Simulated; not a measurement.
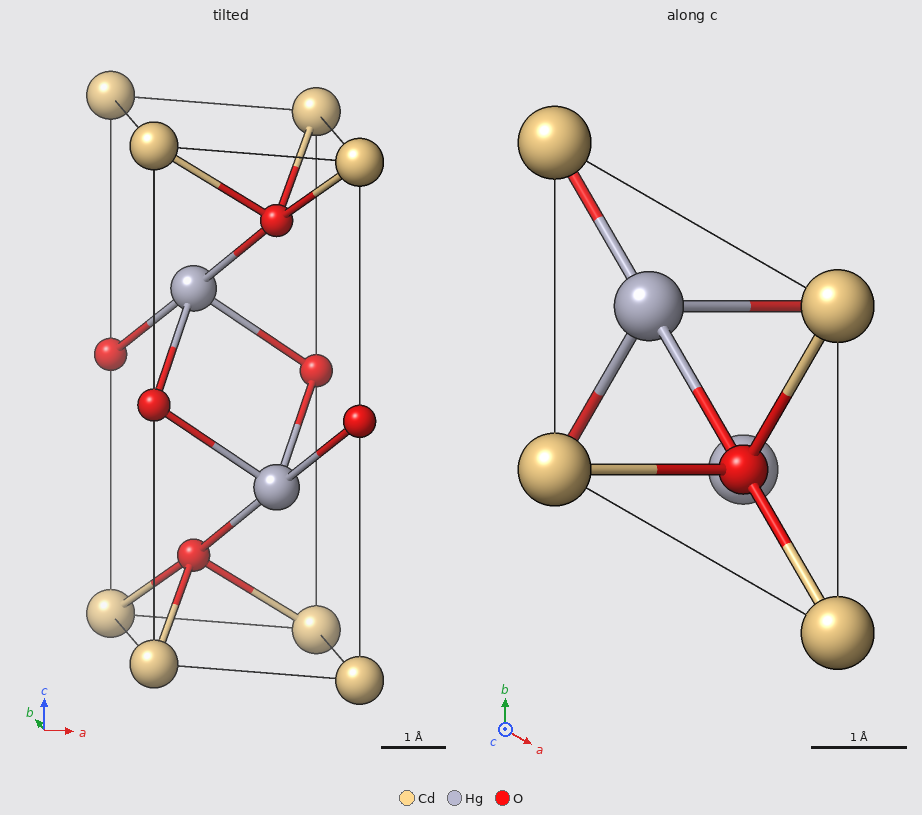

Drawn in the ball-and-stick manner and seen slightly off an axis and along the c axis. The frame is the conventional unit cell; atoms at its boundary are shown with their periodic copies. Cell: a = 3.44 Å, b = 3.44 Å, c = 8.47 Å, α = 90.00°, β = 90.00°, γ = 120.00°.

Starting structure: a structure type filled with these elements by a generator (whether the compound takes this form wasn't checked). Earlier steps of the study may have refined or changed the cell and positions. A calculation with the program used it as input.

What can be read from this drawing?

Answer. The material is CdHg₂O₃. The lattice is primitive hexagonal and the space group P-3m1 (No. 164). Content of the cell: 1 Cd, 2 Hg, 3 O (Z = 1). Cd is linked to six O in an octahedral arrangement at about 2.4 Å. Hg is coordinated by six O in an octahedral arrangement at about 2.5 Å. O takes two kinds of site: 2d with three Cd and three Hg in an octahedral arrangement (about 2.4 Å to Cd, 2.5 Å to Hg); 1b with six Hg in an octahedral arrangement at about 2.5 Å. The bonds build a three-dimensional framework.

Results below were computed with DFT PBE, scalar-relativistic, plane waves, PAW; the settings were wavefunction cutoff 420 eV, a 12×12×6 k-point grid, Gaussian smearing of 0.1 eV, no spin polarisation.

How large a gap does the method give, if there is one?

Answer. A metal: bands cross the Fermi level.

Predict the Bader charges.

Answer. Cd +1.19 e; Hg +0.91 e; O -1.04 to -0.92 e.

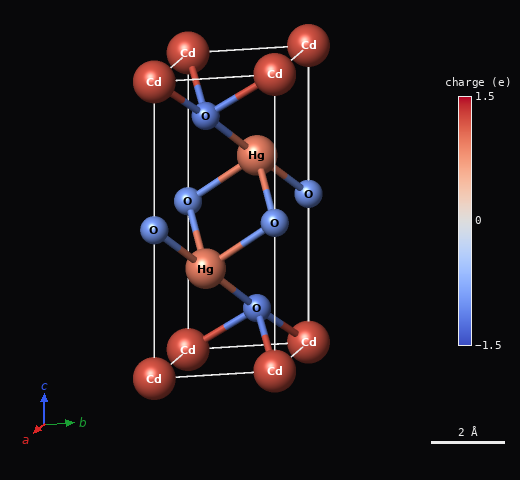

The atoms coloured by those charges. The run's cell of 6 atoms is drawn.

Is this the optimised geometry for these settings?

Answer. Yes. All forces vanish to within 0.01 eV/Å. The pressure is 0.0 GPa, close to zero.

The PBE single point behind this (6 atoms in its input) took 93 s on one thread of Arm Neoverse V2, with a peak memory of 0.76 GiB. The command was `dft run input.yaml --threads 1 --pin off --max-ram 2560MiB --backend cpu --events-out ev --progress --plain --runs-dir out`. The host was shared, and the program was a development build.
